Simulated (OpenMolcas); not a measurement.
**Property calculation, with input and output: Si₂H₄F (charge +1) (part 1 of 2)**

- system: Si₂H₄F, charge +1
- method: N12/def-SVP, RKS, PCM solvent cyclohexane (OpenMolcas 26.06)

The geometry is that of the parent species in another charge or spin state. The geometry comes from this level: GFN2-xTB.

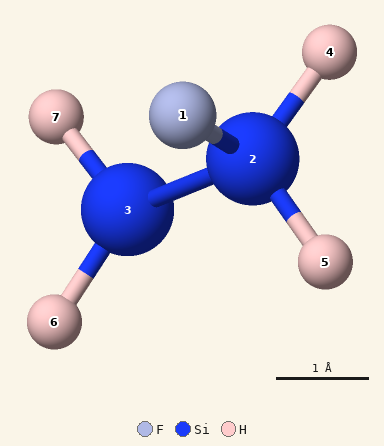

The input geometry (ball-and-stick view, seen at a tilt; atoms are numbered from 1 in the order of the input).

## Summary

```json
{"quantity": "outcome", "value": "converged"}
{"quantity": "total energy", "value": "−680.736826 hartree"}
{"quantity": "basis functions", "value": "70"}
{"quantity": "HOMO", "value": "−9.44 eV"}
{"quantity": "LUMO", "value": "−7.31 eV"}
{"quantity": "hardware", "value": "1 thread of Arm Neoverse V1, 24 GiB of memory available, shared host"}
{"quantity": "wall time", "value": "9.9 s"}
{"quantity": "peak memory", "value": "0.25 GiB"}
```

## Input
```
&GATEWAY
 COORD=input.xyz
 BASIS=def-SVP
 GROUP=NoSym
 RF-INPUT
 PCM-Model
 Solvent=cyclohexane
 End of RF-Input

&SEWARD
 HIGH

&SCF
 CHARGE=1
 KSDFT=2
 1.0 GGA_X_N12
 1.0 GGA_C_N12
 PRORBITALS=0

&LOCALISATION
 CHOLESKY
```

## File input.xyz
```
7

F     -1.977880    -0.593390     0.237220
Si    -0.701990    -0.069950    -0.622150
Si     1.199460     0.213340     0.573840
H     -0.589430    -1.111070    -1.640040
H     -1.218560     1.175160    -1.183460
H      1.345560     1.312090     1.526830
H      1.942840    -0.926180     1.107750
```

Command:
```bash
export MOLCAS_MEM=1860
pymolcas mol.inp > mol.log
```

## What the program printed
```
--- Start Module: gateway ---

                                              &GATEWAY

                       available to each process: 1.9 GB of memory, 1 thread

++    Symmetry information:
      ---------------------

                    Character Table for C1

                             E
                    a        1  x, y, xy, Rz, z, xz, Ry, yz, Rx, I
--

++    Basis set information:
      ----------------------

      Basis set label: F.DEF-SVP.........

      Electronic valence basis set:
      ------------------
      Associated Effective Charge   9.000000 au
      Associated Actual Charge      9.000000 au
      Nuclear Model: Point charge

      Shell  nPrim  nBasis  Cartesian Spherical Contaminant
         s       7       3        X
         p       4       2        X
         d       1       1                 X

      Basis set label: SI.DEF-SVP.........

      Electronic valence basis set:
      ------------------
      Associated Effective Charge  14.000000 au
      Associated Actual Charge     14.000000 au
      Nuclear Model: Point charge

      Shell  nPrim  nBasis  Cartesian Spherical Contaminant
         s      10       4        X
         p       7       3        X
         d       1       1                 X

      Basis set label: H.DEF-SVP.........

      Electronic valence basis set:
      ------------------
      Associated Effective Charge   1.000000 au
      Associated Actual Charge      1.000000 au
      Nuclear Model: Point charge

      Shell  nPrim  nBasis  Cartesian Spherical Contaminant
         s       4       2        X
         p       1       1        X
--

++    Molecular structure info:
      -------------------------

                    ************************************************
                    **** Cartesian Coordinates / bohr, angstrom ****
                    ************************************************

     Center  Label                x              y              z                     x              y              z
        1      F1              -3.737652      -1.121345       0.448281             -1.977880      -0.593390       0.237220
        2      SI2             -1.326569      -0.132186      -1.175693             -0.701990      -0.069950      -0.622150
        3      SI3              2.266651       0.403154       1.084400              1.199460       0.213340       0.573840
        4      H4              -1.113861      -2.099618      -3.099226             -0.589430      -1.111070      -1.640040
        5      H5              -2.302745       2.220731      -2.236415             -1.218560       1.175160      -1.183460
        6      H6               2.542740       2.479491       2.885291              1.345560       1.312090       1.526830
        7      H7               3.671436      -1.750227       2.093344              1.942840      -0.926180       1.107750

                    ***************************************
                    *    InterNuclear Distances / bohr    *
                    ***************************************

               1 F1            2 SI2           3 SI3           4 H4            5 H5            6 H6
    1 F1       0.000000
    2 SI2      3.070675        0.000000
    3 SI3      6.227390        4.278533        0.000000
    4 H4       4.519525        2.759712        5.932492        0.000000
    5 H5       4.520621        2.759396        5.933867        4.563255        0.000000
    6 H6       7.638609        6.187406        2.762355        8.375763        7.055321        0.000000
    7 H7       7.615530        6.187464        2.761962        7.069931        8.378911        4.448780

               7 H7
    7 H7       0.000000

                    *******************************************
                    *    InterNuclear Distances / angstrom    *
                    *******************************************

               1 F1            2 SI2           3 SI3           4 H4            5 H5            6 H6
    1 F1       0.000000
    2 SI2      1.624931        0.000000
    3 SI3      3.295393        2.264102        0.000000
    4 H4       2.391629        1.460377        3.139340        0.000000
    5 H5       2.392210        1.460210        3.140067        2.414771        0.000000
    6 H6       4.042178        3.274234        1.461775        4.432263        3.733515        0.000000
    7 H7       4.029965        3.274265        1.461567        3.741247        4.433929        2.354193

               7 H7
    7 H7       0.000000

                    **************************************
                    *    Valence Bond Angles / degree    *
                    **************************************
                          Atom centers                 Phi
                      4 H4       2 SI2      5 H5       111.54
                      6 H6       3 SI3      7 H7       107.28
--

            Nuclear Potential Energy            143.91280608 au

--- Stop Module: gateway /rc=_RC_ALL_IS_WELL_ ---

--- Start Module: seward ---

                                              &SEWARD

                       available to each process: 1.9 GB of memory, 1 thread

               SEWARD will generate:
                  Multipole Moment integrals up to order  2
                  Kinetic Energy integrals
                  Nuclear Attraction integrals (point charge)
                  One-Electron Hamiltonian integrals
                  Velocity integrals
                  Reaction Field integrals (PCM)
                  Orbital angular momentum around ( -0.5304  -0.1629   0.0709 )
                  Velocity quadrupole around ( -0.5304  -0.1629   0.0709 )
                  Cholesky decomposed two-electron repulsion integrals
                   - CD Threshold:   1.00E-08

                   Integrals are discarded if absolute value <: 1.00E-40
                   Integral cutoff threshold is set to       <: 1.00E-40

            Nuclear Potential Energy            143.91280608 au

      Basis set specifications :
      Symmetry species         a
      Basis functions           70

--- Stop Module: seward /rc=_RC_ALL_IS_WELL_ ---
--- Module seward spent 1 second ---

--- Start Module: scf ---

                                                &SCF

                       available to each process: 1.9 GB of memory, 1 thread

++    Input section:
      --------------

      Header of the integral files:

      Cartesian coordinates in angstrom:
      -----------------------------------------------------
      No.  Label        X            Y            Z
      -----------------------------------------------------
       1   F1        -1.97788000  -0.59339000   0.23722000
       2   SI2       -0.70199000  -0.06995000  -0.62215000
       3   SI3        1.19946000   0.21334000   0.57384000
       4   H4        -0.58943000  -1.11107000  -1.64004000
       5   H5        -1.21856000   1.17516000  -1.18346000
       6   H6         1.34556000   1.31209000   1.52683000
       7   H7         1.94284000  -0.92618000   1.10775000
      -----------------------------------------------------
      Nuclear repulsion energy =  143.91280608
--

++    Orbital specifications:
      -----------------------

      Symmetry species               1
                                     a
      Frozen orbitals                0
      Aufbau                        20
      Start temperature = 0.500
      End temperature   = 0.010
      Temperature Factor= 0.460
      Deleted orbitals               0
      Total number of orbitals      70
      Number of basis functions     70
--

      Molecular charge                           1.000

      Polarizable Continuum Model (PCM) activated
      Solvent: cyclohexane
      Version: Dielectric
      Average area for surface element on the cavity boundary: 0.4000 angstrom^2
      Minimum radius for added spheres: 0.2000 angstrom
      Calculation type: equilibrium

      Numerical integration parameters
      --------------------------------
      Radial quadrature type:                         MHL
      Size of radial grid:                            75
      Lebedev angular grid:                           29
      Angular grid pruned with the crowding factor:  3.00E+00
                                 and fading factor:  6.00E+00
      Screening threshold for integral computation:   1.00E-11
      Radial quadrature accuracy:                     1.00E-25
      Maximum batch size:                             128
      AO values are stored on disk
      The same grid will be used for all iterations.

      DFT functional specifications
      -----------------------------
      Using Libxc version: 6.2.2
      Please cite the following reference:
      S. Lehtola, C. Steigemann, M. J.T. Oliveira, and M. A.L. Marques.,  SoftwareX 7, 1–5 (2018) doi:10.1016/j.softx.2017.11.002

      * Minnesota N12 exchange functional
      * Minnesota N12 correlation functional

++    Optimization specifications:
      ----------------------------

      SCF Algorithm: LK-Cholesky
      LK screening threshold:                     4.50E-02
      Local-Exchange (LK) algorithm.
       - the density matrix is decomposed
      D(i)-D(i-1) density differences are used
      Number of density matrices in core                 5
      Maximum number of NDDO SCF iterations            400
      Maximum number of HF SCF iterations              400
      Threshold for SCF energy change             1.00E-09
      Threshold for density matrix                1.00E-04
      Threshold for Fock matrix                   1.50E-04
      Threshold for linear dependence             1.00E-09
      Threshold at which DIIS is turned on        1.50E-01
      Maximum depth in the DIIS procedure                5
      Maximum depth in the BFGS Hessian update          30
      Threshold at which QNR/C2DIIS is turned on  7.50E-02
      Threshold for Norm(delta) (QNR/C2DIIS)      1.00E-03
      All orbitals punched on: SCFORB
--

      Input vectors read from INPORB
      Orbital file label: *Guess orbitals

++ Convergence information
                                   [...]      iterations: Energy and convergence statistics

Iter     Tot. [...]      One-elec.       Two-elec.     Energy      Max Dij or  Max Fij      DNorm      TNorm      AccCon     Time
         Energy          Energy          Energy        Change      Delta Norm                                                in Sec.
   1  -677.316557377 -1078.855525388   352.065617952   0.00E+00    1.64E-01*   8.27E-01*    9.88E+00   1.16E+02   None         1.
   2  -676.796187071 -1099.043394755   372.773857626   5.20E-01*   1.25E-01*   2.15E-01*    1.31E+01   1.19E+02   EDIIS        0.
   3  -679.940273008 -1090.370320365   360.956697299  -3.14E+00*   1.46E-01*   1.08E-01*    4.72E+00   1.17E+02   EDIIS        0.
   4  -680.349185367 -1095.052741902   365.230206477  -4.09E-01*   4.94E-01*   1.75E-01*    3.29E+00   1.18E+02   EDIIS        0.
   5  -675.917660848 -1077.038511878   351.647500972   4.43E+00*   3.66E-01*   9.10E-02*    4.40E+00   1.15E+02   EDIIS        0.
   6  -680.149438634 -1087.755378721   358.132590029  -4.23E+00*   7.07E-02*   5.35E-02*    2.06E+00   1.17E+02   EDIIS        0.
   7  -680.729687674 -1093.066402813   362.863365080  -5.80E-01*   2.27E-01*   4.08E-02*    9.32E-01   1.18E+02   EDIIS        0.
   8  -680.703899028 -1091.544891402   361.367642316   2.58E-02*   4.33E-02*   1.91E-02*    8.44E-01   1.17E+02   EDIIS        0.
   9  -680.735250650 -1092.524560427   362.315959719  -3.14E-02*   2.85E-02*   1.14E-02*    2.82E-01   1.18E+02   EDIIS        0.
  10  -680.735831689 -1092.893901528   362.684719780  -5.81E-04*   3.87E-03*   5.34E-03*    1.21E-01   1.18E+02   EDIIS        0.

       Fermi aufbau procedure completed!
      nOcc=   20

  11  -680.736761256 -1092.628839663   362.418728349  -9.30E-04*   4.99E-03*   1.07E-03*    3.28E-02   1.18E+02   c2DIIS       0.
  12  -680.736817683 -1092.707538160   362.497370419  -5.64E-05*   5.05E-03*   4.72E-04*    2.47E-02   1.18E+02   QNRc2DIIS    0.
  13  -680.736817475 -1092.701617519   362.491449985   2.08E-07*   2.60E-03*   5.18E-04*    2.19E-02   1.18E+02   QNRc2DIIS    0.
  14  -680.736825552 -1092.690594701   362.480419090  -8.08E-06*   4.99E-04    3.46E-04*    1.11E-02   1.18E+02   QNRc2DIIS    0.
  15  -680.736826413 -1092.698886545   362.488710073  -8.61E-07*   3.40E-05    7.00E-06     2.39E-03   1.18E+02   QNRc2DIIS    0.
  16  -680.736826415 -1092.699501973   362.489325500  -1.24E-09*   8.47E-06    1.79E-06     1.41E-04   1.18E+02   QNRc2DIIS    0.
  17  -680.736826415 -1092.699371374   362.489194900  -7.84E-11    1.02E-06    2.89E-07     3.49E-05   1.18E+02   QNRc2DIIS    0.

       Convergence after  17 Iterations
--

 *****************************************************************************************************************************
 *                                             SCF/KS-DFT Program, Final results                                             *
 *                                                       Final Results                                                       *
 *****************************************************************************************************************************

::    Total KS-DFT energy                            -680.7368264147
      One-electron energy                           -1092.6993713737
      Two-electron energy                             362.4891949005
      Nuclear repulsion energy                         49.4733500584
      Kinetic energy (interpolated)                   679.5427203632
      Virial theorem                                    1.0017572200
      Total spin, S(S+1)                                0.0000000000
      Total spin, S                                     0.0000000000
      Max non-diagonal density matrix element           0.0000006207
      Max non-diagonal Fock matrix element              0.0000000963

      No orbitals printed

++    Molecular charges:
      ------------------

      Mulliken charges per centre
      ---------------------------

                F1      SI2     SI3     H4      H5      H6      H7
      Total    9.3002 13.5536 13.5418  0.9664  0.9493  0.8231  0.8656

      N-E     -0.3002  0.4464  0.4582  0.0336  0.0507  0.1769  0.1344

      Total electronic charge=   40.000000

      Total            charge=    1.000000
--

++    Molecular properties:
      ---------------------
```
